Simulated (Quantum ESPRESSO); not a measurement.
# Neighbours in LuAl₂, shell by shell

LuAl₂ in the cubic space group Fd3̄m, with a = 7.669 Å. This is the relaxed structure, by PBEsol in Quantum ESPRESSO.

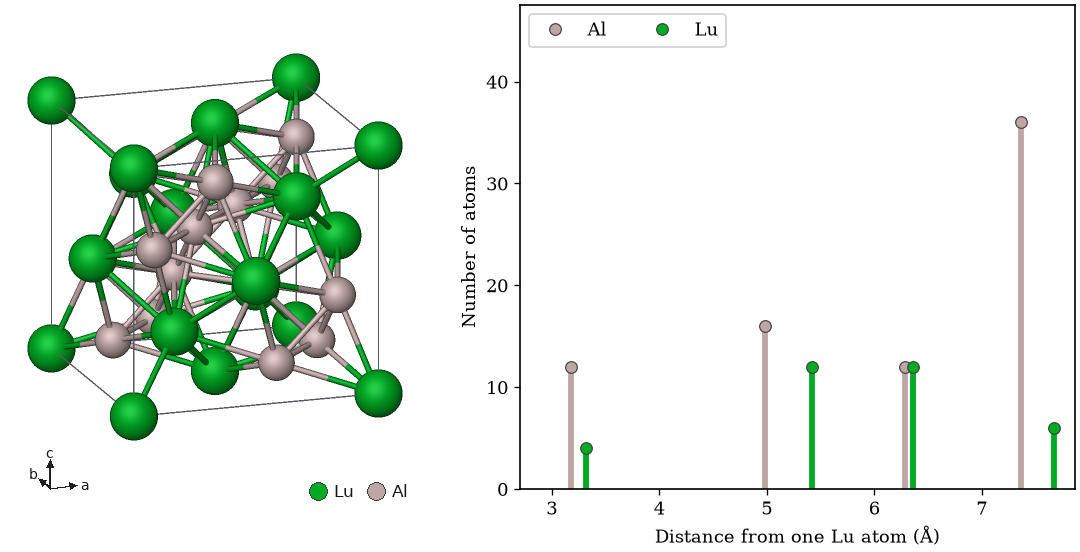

Counting outward from one Lu, the atoms come in shells: 12 Al at 3.18 Å, 4 Lu at 3.32 Å, 16 Al at 4.98 Å and 12 Lu at 5.42 Å. These are the distances at which a pair distribution function of the crystal peaks. The nearest other Lu atoms lie 3.32 Å away, 1.04 times as far as the first shell.

```
distance (Å)  element  atoms
       3.179       Al     12
       3.321       Lu      4
       4.981       Al     16
       5.423       Lu     12
       6.286       Al     12
       6.359       Lu     12
       7.363       Al     36
       7.669       Lu      6
```

The structure is taken as given: this run doesn't tell whether it is the form that the compound takes at room conditions.

Cost of the run (Quantum ESPRESSO's pw.x, cell relaxation, PBEsol, LuAl2, 6 atoms, k-mesh 6×6×6, cutoff 1360.6 eV): 5 min of wall time on 4 MPI ranks of Arm Neoverse V1, shared host.

[This study's Quantum ESPRESSO runs used version 7.5.]
